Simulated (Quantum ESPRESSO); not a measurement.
# Neighbours in Ba₂CaOsO₆, shell by shell

Ba₂CaOsO₆, cubic, space group Fm3̄m (No. 225); a = 8.227 Å. Cell and atoms were relaxed with LDA in Quantum ESPRESSO.

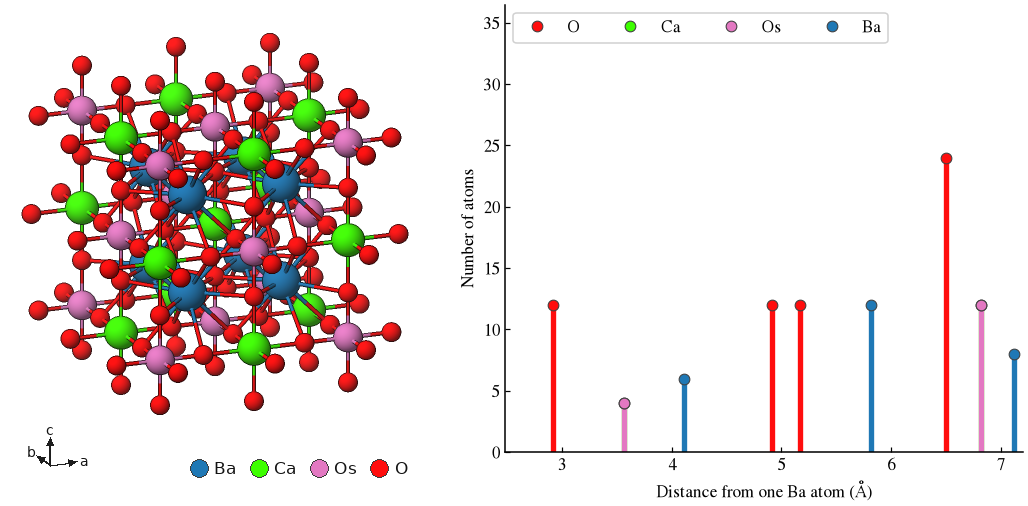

Counting outward from one Ba, the atoms come in shells: 12 O at 2.91 Å, 4 Ca at 3.56 Å, 4 Os at 3.56 Å and 6 Ba at 4.11 Å. A pair distribution function has its peaks at these distances, each broadened by the atoms' motion. The nearest other Ba atoms lie 4.11 Å away, 1.41 times as far as the first shell.

```
distance (Å)  element  atoms
       2.913        O     12
       3.562       Ca      4
       3.562       Os      4
       4.113       Ba      6
       4.911        O     12
       5.166        O     12
       5.817       Ba     12
       6.506        O     24
       6.821       Ca     12
       6.821       Os     12
       7.125       Ba      8
```

The run (Quantum ESPRESSO's pw.x, cell relaxation, LDA, spin-polarised, Ba2CaOsO6, 10 atoms, k-mesh 6×6×6, cutoff 612.3 eV) took 10 min on 4 MPI ranks of Arm Neoverse V1, shared host.

[This study's Quantum ESPRESSO runs used version 7.5.]
